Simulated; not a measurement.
## TiO: geometry relaxation (part 1 of 2)

System: TiO (P6₃/mmc, 4 atoms in the cell).
Method: DFT PBEsol, scalar-relativistic, plane waves, PAW, no spin polarisation.

The structure was made by swapping elements on the sites of another compound; it need not be a known phase. It belongs to a series of runs on one base structure; here: Se -> O on all its sites, cell and atoms relaxed. Figures and captions count atoms from 1; the log counts them from 0 in places.

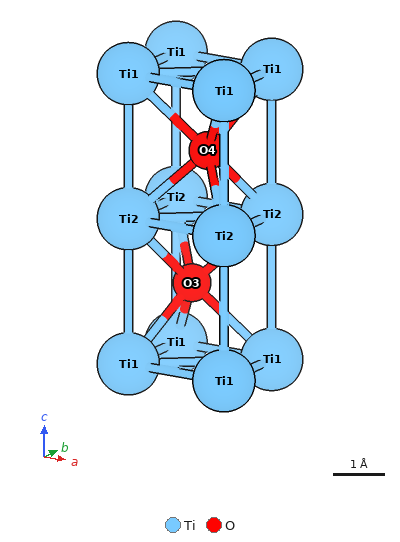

Fig. 1: The input geometry (ball-and-stick view of the cell of the calculation, seen slightly off an axis; atoms are numbered from 1 in the order of the input). An atom can appear more than once, as a periodic image. Near neighbours in the periodic cell (some may lie outside the picture): Ti has 6 O at 2.23 Å and 8 Ti at 2.91 to 2.93 Å; O has 6 Ti at 2.23 Å.

## Input file
```yaml
crystal:
  lattice:
    - [2.910399152, 0.0, 0.0]
    - [-1.455199576, 2.5204796007, 0.0]
    - [0.0, 0.0, 5.8551795067]
  atoms:
    - { symbol: Ti, position: [0.0, 0.0, 0.0] }
    - { symbol: Ti, position: [0.0, 0.0, 0.5] }
    - { symbol: O, position: [0.3333333333, 0.6666666667, 0.25] }
    - { symbol: O, position: [0.6666666667, 0.3333333333, 0.75] }
basis:
  ecutwfc: 420
kpoints:
  mp_grid: { grid: [6, 6, 4] }
hamiltonian:
  xc: pbesol
scf:
  occupations: { method: gaussian, width: 0.1 }
output:
  forces: true
  stress: true
  eigenvalues: true
relax:
  adjacent_minimum: "off"
  f_tol: 0.05
  max_steps: 60
  cell: { stress_tol: 0.5 }
```

Machine: 1 thread of Arm Neoverse V1, 24 GiB of memory available, shared host.

Launched with:
```bash
dft run input.yaml --threads 1 --pin off --max-ram 2560MiB --backend cpu --events-out ev --progress --plain --runs-dir out
```

## What the program printed
```
Engine: dft, aarch64-unknown-linux-gnu
Pseudopotentials: kind: paw
Pseudopotential: Ti, paw, valence charge 12, recommended cutoff 420 eV (normal), Ti.paw
Pseudopotential: O, paw, valence charge 6, recommended cutoff 420 eV (normal), O.paw
Functional definition: PBEsol
  exchange = pbesol_x
  correlation = pbesol_c
Crystal: 4 atoms, lattice volume = 42.951 Å³
Basis set: ecut = 420 eV, 835 PW (Γ), exchange–correlation on 40×40×80 points (8 copies of the dense FFT grid, shifted against one another)
Bands: 22, of which v1, the nominal top of the filled ones, is band 18 counted from 1 (17 counted from 0)
Symmetry: 24 space group operations
Space group: P63/mmc (ITA 194), of the structure as read, at distance tolerance 3.5e-5 Å
k-points: 21 of 144
Non-local potential: Ti, projectors of the file, l = 0: 3, l = 1: 2, l = 2: 3, l = 3: 1
Non-local potential: O, projectors of the file, l = 0: 2, l = 1: 2, l = 2: 1
PAW form: soft (Blöchl's): semilocal exchange-correlation on the pseudo side does not see the compensation charge
PAW frozen core: Ti, regenerated for the run's functional, and the local potential with it (the file was generated under x = pbe(κ = 0.804, μ = 0.2195149727645171), c = pbe(β = 0.06672455060314922))
PAW frozen core: O, regenerated for the run's functional, and the local potential with it (the file was generated under x = pbe(κ = 0.804, μ = 0.2195149727645171), c = pbe(β = 0.06672455060314922))
PAW one-centre angular grid: Ti, 590 points (default); XC on 64 Gauss nodes
PAW one-centre angular grid: O, 110 points (default); XC on 64 Gauss nodes
Initial density: superposition of atomic densities (neutral atoms: chi_scale 0, normalization atom), corrected by the library's trained network
Initial wavefunctions: pseudopotential atomic-orbital guess
Functional: x = pbesol(κ = 0.804, μ = 0.12345679012345678), c = pbesol(β = 0.046)
SCF iter   1: F=—  HF=-6073.988615 eV  |F-HF|=—  |Δ(HF+E_count)|=         —  Δρ=1.88e-2  dr2=9.35e-2  ethr=1.77e-3  ⟨swp⟩=4.4  Hψ=1793  notcnv=0
preconditioner: auto → Kerker (q_TF=auto, 2.649 Å⁻¹)  [metal: Δε(μ)=0.059 eV  Ē_g=9.274 eV  σ=0.100 eV  W_gap=0.32  n_scr=10 (ndim 8)  ℏωp=25.3 eV  f_vac=0.000  D(μ)=2.98/eV (n_scr^D=36)]
SCF iter   2: F=—  HF=-6073.965262 eV  |F-HF|=—  |Δ(HF+E_count)|=   2.34e-2  Δρ=7.02e-3  dr2=1.34e-2  ethr=2.60e-4  ⟨swp⟩=2.2  Hψ=843  notcnv=0
SCF iter   3: F=—  HF=-6073.962625 eV  |F-HF|=—  |Δ(HF+E_count)|=   2.64e-3  Δρ=2.44e-3  dr2=2.18e-3  ethr=3.72e-5  ⟨swp⟩=2.5  Hψ=736  notcnv=0
SCF iter   4: F=—  HF=-6073.962261 eV  |F-HF|=—  |Δ(HF+E_count)|=   3.64e-4  Δρ=5.84e-4  dr2=1.97e-4  ethr=6.05e-6  ⟨swp⟩=2.0  Hψ=634  notcnv=0
SCF iter   5: F=—  HF=-6073.962235 eV  |F-HF|=—  |Δ(HF+E_count)|=   2.66e-5  Δρ=2.28e-4  dr2=1.82e-5  ethr=5.48e-7  ⟨swp⟩=2.3  Hψ=660  notcnv=0
SCF iter   6: F=—  HF=-6073.962171 eV  |F-HF|=—  |Δ(HF+E_count)|=   6.42e-5  Δρ=3.92e-5  dr2=5.45e-7  ethr=5.05e-8  ⟨swp⟩=2.9  Hψ=812  notcnv=0
SCF iter   7: F=-6073.962171 eV  HF=-6073.962171 eV  |F-HF|=3.77e-9  |Δ(HF+E_count)|=   2.09e-7  Δρ=5.45e-6  dr2=8.18e-9  ethr=2.78e-10  ⟨swp⟩=5.1  Hψ=1852  notcnv=0
SCF 1 converged in 7 iterations: F = -6073.962171 eV  dr2 = 8.18e-9
  greatest PAW one-centre occupation: 0.999 electrons in one spin orbital (limit 2), on the Ti atom at site 1 (counted from 0), in its partial waves of l = 0
relax step   1: F+E_penalty+E_count = -6073.96217081 eV  Δ(F+E_penalty+E_count) = +0.000e0 eV  max|allowed force component| = 5.551e-17 eV/Å  Δτ_max = 0.0000 Å  P = -25.522 GPa  Ω = 42.951 Å³  (7 SCF iters, dr2 threshold 1.00e-7 eV, accepted)
Crystal: 4 atoms, lattice volume = 38.562 Å³
Basis set: ecut = 420 eV, 763 PW (Γ), exchange–correlation on 40×40×80 points (8 copies of the dense FFT grid, shifted against one another)
Initial density: handed on by an earlier stage of this run
Initial wavefunctions: those handed on with the density
iter 1 solved again at ethr=1.14e-4 eV; its pass at ethr=3.10e-3 eV (dr2=4.09e-2 eV) is discarded
SCF iter   1: F=—  HF=-6074.469492 eV  |F-HF|=—  |Δ(HF+E_count)|=         —  Δρ=9.47e-3  dr2=4.16e-2  ethr=1.14e-4  ⟨swp⟩=1.1  Hψ=2821  notcnv=0
preconditioner: auto → Kerker (q_TF=auto, 2.697 Å⁻¹)  [metal: Δε(μ)=0.011 eV  Ē_g=9.787 eV  σ=0.100 eV  W_gap=0.06  n_scr=10 (ndim 8)  ℏωp=26.7 eV  f_vac=0.000  D(μ)=2.88/eV (n_scr^D=36)]
SCF iter   2: F=—  HF=-6074.461902 eV  |F-HF|=—  |Δ(HF+E_count)|=   7.59e-3  Δρ=5.72e-3  dr2=1.82e-2  ethr=1.14e-4  ⟨swp⟩=1.2  Hψ=466  notcnv=0
SCF iter   3: F=—  HF=-6074.455808 eV  |F-HF|=—  |Δ(HF+E_count)|=   6.09e-3  Δρ=1.27e-3  dr2=7.59e-4  ethr=5.05e-5  ⟨swp⟩=2.6  Hψ=716  notcnv=0
SCF iter   4: F=—  HF=-6074.455624 eV  |F-HF|=—  |Δ(HF+E_count)|=   1.85e-4  Δρ=3.16e-4  dr2=2.26e-5  ethr=2.11e-6  ⟨swp⟩=2.2  Hψ=656  notcnv=0
SCF iter   5: F=—  HF=-6074.455559 eV  |F-HF|=—  |Δ(HF+E_count)|=   6.49e-5  Δρ=1.16e-4  dr2=4.19e-6  ethr=6.28e-8  ⟨swp⟩=2.0  Hψ=666  notcnv=0
SCF iter   6: F=-6074.455558 eV  HF=-6074.455558 eV  |F-HF|=3.50e-8  |Δ(HF+E_count)|=   5.21e-7  Δρ=2.73e-5  dr2=1.80e-7  ethr=1.11e-9  ⟨swp⟩=3.7  Hψ=1934  notcnv=0
SCF 2 converged in 6 iterations: F = -6074.455558 eV  dr2 = 1.80e-7
relax step   2: F+E_penalty+E_count = -6074.45555815 eV  Δ(F+E_penalty+E_count) = -4.934e-1 eV  max|allowed force component| = 1.434e-16 eV/Å  Δτ_max = 0.0000 Å  P = -7.815 GPa  Ω = 38.562 Å³  energy of the carried Pulay correction = +1.820e-2 eV  (6 SCF iters, dr2 threshold 4.00e-7 eV, accepted)
Crystal: 4 atoms, lattice volume = 36.935 Å³
Basis set: ecut = 420 eV, 733 PW (Γ), exchange–correlation on 40×40×80 points (8 copies of the dense FFT grid, shifted against one another)
iter 1 solved again at ethr=3.11e-5 eV; its pass at ethr=3.10e-3 eV (dr2=1.12e-2 eV) is discarded
SCF iter   1: F=—  HF=-6074.498161 eV  |F-HF|=—  |Δ(HF+E_count)|=         —  Δρ=6.20e-3  dr2=1.15e-2  ethr=3.11e-5  ⟨swp⟩=1.1  Hψ=2840  notcnv=0
preconditioner: auto → Kerker (q_TF=auto, 2.717 Å⁻¹)  [metal: Δε(μ)=0.087 eV  Ē_g=19.572 eV  σ=0.100 eV  W_gap=0.46  n_scr=10 (ndim 8)  ℏωp=34.6 eV  f_vac=0.000  D(μ)=2.49/eV (n_scr^D=36)]
SCF iter   2: F=—  HF=-6074.495685 eV  |F-HF|=—  |Δ(HF+E_count)|=   2.48e-3  Δρ=3.15e-3  dr2=3.41e-3  ethr=3.11e-5  ⟨swp⟩=2.0  Hψ=552  notcnv=0
SCF iter   3: F=—  HF=-6074.494736 eV  |F-HF|=—  |Δ(HF+E_count)|=   9.49e-4  Δρ=7.16e-4  dr2=2.02e-4  ethr=9.46e-6  ⟨swp⟩=2.9  Hψ=789  notcnv=0
SCF iter   4: F=—  HF=-6074.494632 eV  |F-HF|=—  |Δ(HF+E_count)|=   1.04e-4  Δρ=1.68e-4  dr2=7.09e-6  ethr=5.60e-7  ⟨swp⟩=2.9  Hψ=738  notcnv=0
SCF iter   5: F=—  HF=-6074.494633 eV  |F-HF|=—  |Δ(HF+E_count)|=   9.17e-7  Δρ=4.55e-5  dr2=4.61e-7  ethr=1.97e-8  ⟨swp⟩=3.0  Hψ=826  notcnv=0
SCF iter   6: F=-6074.494633 eV  HF=-6074.494633 eV  |F-HF|=1.35e-8  |Δ(HF+E_count)|=   4.22e-8  Δρ=1.31e-5  dr2=4.67e-8  ethr=1.11e-9  ⟨swp⟩=5.5  Hψ=1864  notcnv=0
the search or the solves at the SCF's close seem to have found levels that the self-consistency loop had missed (the run counts 2). By its estimate they hold under 1e-12 electrons; where the run keeps them, the occupations were computed again with them
SCF 3 converged in 6 iterations: F = -6074.494633 eV  dr2 = 4.67e-8
relax step   3: F+E_penalty+E_count = -6074.49463328 eV  Δ(F+E_penalty+E_count) = -3.908e-2 eV  max|allowed force component| = 1.318e-16 eV/Å  Δτ_max = 0.0000 Å  P = +3.379 GPa  Ω = 36.935 Å³  energy of the carried Pulay correction = +2.523e-2 eV  (6 SCF iters, dr2 threshold 4.00e-7 eV, accepted)
Crystal: 4 atoms, lattice volume = 37.387 Å³
Basis set: ecut = 420 eV, 757 PW (Γ), exchange–correlation on 40×40×80 points (8 copies of the dense FFT grid, shifted against one another)
iter 1 solved again at ethr=6.04e-6 eV; its pass at ethr=3.10e-3 eV (dr2=2.17e-3 eV) is discarded
SCF iter   1: F=—  HF=-6074.502410 eV  |F-HF|=—  |Δ(HF+E_count)|=         —  Δρ=2.57e-3  dr2=2.11e-3  ethr=6.04e-6  ⟨swp⟩=1.9  Hψ=2924  notcnv=0
preconditioner: auto → Kerker (q_TF=auto, 2.711 Å⁻¹)  [metal: Δε(μ)=0.065 eV  Ē_g=19.496 eV  σ=0.100 eV  W_gap=0.35  n_scr=10 (ndim 8)  ℏωp=34.4 eV  f_vac=0.000  D(μ)=2.72/eV (n_scr^D=36)]
SCF iter   2: F=—  HF=-6074.501910 eV  |F-HF|=—  |Δ(HF+E_count)|=   5.00e-4  Δρ=1.32e-3  dr2=6.54e-4  ethr=5.86e-6  ⟨swp⟩=1.9  Hψ=507  notcnv=0
SCF iter   3: F=—  HF=-6074.501708 eV  |F-HF|=—  |Δ(HF+E_count)|=   2.02e-4  Δρ=2.89e-4  dr2=3.60e-5  ethr=1.82e-6  ⟨swp⟩=2.6  Hψ=729  notcnv=0
SCF iter   4: F=—  HF=-6074.501624 eV  |F-HF|=—  |Δ(HF+E_count)|=   8.44e-5  Δρ=6.80e-5  dr2=1.14e-6  ethr=1.00e-7  ⟨swp⟩=2.9  Hψ=771  notcnv=0
iter 5 did not close the SCF: its close was put off for the readings that it lacked (scf_convergence_deferred on its scf_iter line)
SCF iter   5: F=-6074.501624 eV  HF=-6074.501624 eV  |F-HF|=2.69e-9  |Δ(HF+E_count)|=   1.48e-8  Δρ=1.49e-5  dr2=4.67e-8  ethr=3.15e-9  ⟨swp⟩=2.5  Hψ=746  notcnv=0
SCF iter   6: F=-6074.501624 eV  HF=-6074.501624 eV  |F-HF|=4.87e-10  |Δ(HF+E_count)|=   7.73e-9  Δρ=3.46e-6  dr2=2.45e-9  ethr=1.30e-10  ⟨swp⟩=2.2  Hψ=1497  notcnv=0
SCF 4 converged in 6 iterations: F = -6074.501624 eV  dr2 = 2.45e-9
relax step   4: F+E_penalty+E_count = -6074.50162366 eV  Δ(F+E_penalty+E_count) = -6.990e-3 eV  max|allowed force component| = 1.434e-16 eV/Å  Δτ_max = 0.0000 Å  P = -0.160 GPa  Ω = 37.387 Å³  energy of the carried Pulay correction = +2.327e-2 eV  (6 SCF iters, dr2 threshold 4.00e-7 eV, accepted)
Initial wavefunctions: pseudopotential atomic-orbital guess (no wavefunctions were taken with the density)
iter 1 solved again at ethr=1.05e-7 eV; its pass at ethr=3.10e-3 eV (dr2=3.77e-5 eV) is discarded
SCF iter   1: F=—  HF=-6074.490039 eV  |F-HF|=—  |Δ(HF+E_count)|=         —  Δρ=8.34e-4  dr2=3.57e-5  ethr=1.05e-7  ⟨swp⟩=2.8  Hψ=3010  notcnv=0
preconditioner: auto → Kerker (q_TF=auto, 2.711 Å⁻¹)  [metal: Δε(μ)=0.075 eV  Ē_g=19.496 eV  σ=0.100 eV  W_gap=0.40  n_scr=10 (ndim 8)  ℏωp=34.4 eV  f_vac=0.000  D(μ)=2.68/eV (n_scr^D=36)]
SCF iter   2: F=—  HF=-6074.489990 eV  |F-HF|=—  |Δ(HF+E_count)|=   4.90e-5  Δρ=4.14e-4  dr2=8.44e-6  ethr=9.92e-8  ⟨swp⟩=2.0  Hψ=632  notcnv=0
SCF iter   3: F=—  HF=-6074.489990 eV  |F-HF|=—  |Δ(HF+E_count)|=   1.96e-7  Δρ=9.31e-5  dr2=4.62e-7  ethr=2.35e-8  ⟨swp⟩=2.5  Hψ=614  notcnv=0
SCF iter   4: F=—  HF=-6074.489985 eV  |F-HF|=—  |Δ(HF+E_count)|=   4.40e-6  Δρ=4.04e-6  dr2=2.58e-9  ethr=1.28e-9  ⟨swp⟩=2.0  Hψ=602  notcnv=0
iter 5 did not close the SCF: its close was put off for the readings that it lacked (scf_convergence_deferred on its scf_iter line)
SCF iter   5: F=-6074.489985 eV  HF=-6074.489985 eV  |F-HF|=5.82e-11  |Δ(HF+E_count)|=   1.45e-9  Δρ=5.72e-7  dr2=1.13e-10  ethr=7.17e-12  ⟨swp⟩=2.0  Hψ=667  notcnv=0
SCF iter   6: F=-6074.489985 eV  HF=-6074.489985 eV  |F-HF|=7.28e-12  |Δ(HF+E_count)|=  2.46e-11  Δρ=2.01e-7  dr2=1.29e-11  ethr=1.00e-12  ⟨swp⟩=2.0  Hψ=1360  notcnv=0
SCF 5 converged in 6 iterations: F = -6074.489985 eV  dr2 = 1.29e-11
relax step   5: F+E_penalty+E_count = -6074.48998548 eV  Δ(F+E_penalty+E_count) = +1.164e-2 eV  max|allowed force component| = 2.035e-16 eV/Å  Δτ_max = 0.0000 Å  P = -0.720 GPa  Ω = 37.387 Å³  stress off target by 9.89e-1 GPa  SCF on the basis re-selected at this cell (its energy is not comparable with the rows above)  (6 SCF iters)
basis re-selected at this cell: Δ(F+E_penalty+E_count) = +1.164e-2 eV, ΔP = -0.560 GPa vs the last step (what re-selecting the basis moved, of the pressure what is left beyond the Pulay correction that the steps carried, after the strain that the cell walked since its last selection, with what the two solves' SCF thresholds leave and, on support functions, any second-order correction that the steps lacked; it is no measure of the basis error at this ecutwfc). This SCF's stress stands 9.89e-1 GPa from its target on what of the cell is left free (relax.cell.stress_tol is 5.00e-1 GPa) and its largest allowed force component is 2.04e-16 eV/Å (relax.f_tol is 5.00e-2 eV/Å): not within both, so this SCF does not close the relaxation
Crystal: 4 atoms, lattice volume = 37.283 Å³
iter 1 solved again at ethr=6.25e-8 eV; its pass at ethr=3.10e-3 eV (dr2=2.25e-5 eV) is discarded
SCF iter   1: F=—  HF=-6074.490754 eV  |F-HF|=—  |Δ(HF+E_count)|=         —  Δρ=2.38e-4  dr2=1.48e-5  ethr=6.25e-8  ⟨swp⟩=2.0  Hψ=2715  notcnv=0
preconditioner: auto → Kerker (q_TF=auto, 2.712 Å⁻¹)  [metal: Δε(μ)=0.076 eV  Ē_g=19.510 eV  σ=0.100 eV  W_gap=0.40  n_scr=10 (ndim 8)  ℏωp=34.4 eV  f_vac=0.000  D(μ)=2.67/eV (n_scr^D=36)]
SCF iter   2: F=—  HF=-6074.490683 eV  |F-HF|=—  |Δ(HF+E_count)|=   7.15e-5  Δρ=1.16e-4  dr2=4.57e-6  ethr=4.11e-8  ⟨swp⟩=2.9  Hψ=789  notcnv=0
SCF iter   3: F=—  HF=-6074.490682 eV  |F-HF|=—  |Δ(HF+E_count)|=   6.75e-7  Δρ=3.42e-5  dr2=4.65e-7  ethr=1.27e-8  ⟨swp⟩=2.5  Hψ=676  notcnv=0
iter 4 did not close the SCF: its close was put off for the readings that it lacked (scf_convergence_deferred on its scf_iter line)
SCF iter   4: F=-6074.490682 eV  HF=-6074.490682 eV  |F-HF|=2.32e-9  |Δ(HF+E_count)|=   6.43e-8  Δρ=9.28e-6  dr2=2.83e-8  ethr=1.29e-9  ⟨swp⟩=2.1  Hψ=587  notcnv=0
iter 5 did not close the SCF: its close was put off for the readings that it lacked (scf_convergence_deferred on its scf_iter line)
SCF iter   5: F=-6074.490682 eV  HF=-6074.490682 eV  |F-HF|=1.77e-9  |Δ(HF+E_count)|=   3.13e-9  Δρ=3.10e-6  dr2=3.19e-9  ethr=7.87e-11  ⟨swp⟩=2.0  Hψ=624  notcnv=0
SCF iter   6: F=-6074.490682 eV  HF=-6074.490682 eV  |F-HF|=8.91e-11  |Δ(HF+E_count)|=  4.26e-10  Δρ=7.96e-7  dr2=1.91e-10  ethr=8.85e-12  ⟨swp⟩=1.0  Hψ=1383  notcnv=0
SCF 6 converged in 6 iterations: F = -6074.490682 eV  dr2 = 1.91e-10
```

Timing: the PBEsol cell relaxation behind this (4 atoms in its input) took 11 s of wall time on one thread of Arm Neoverse V1. The machine was shared, and the program was a development build.
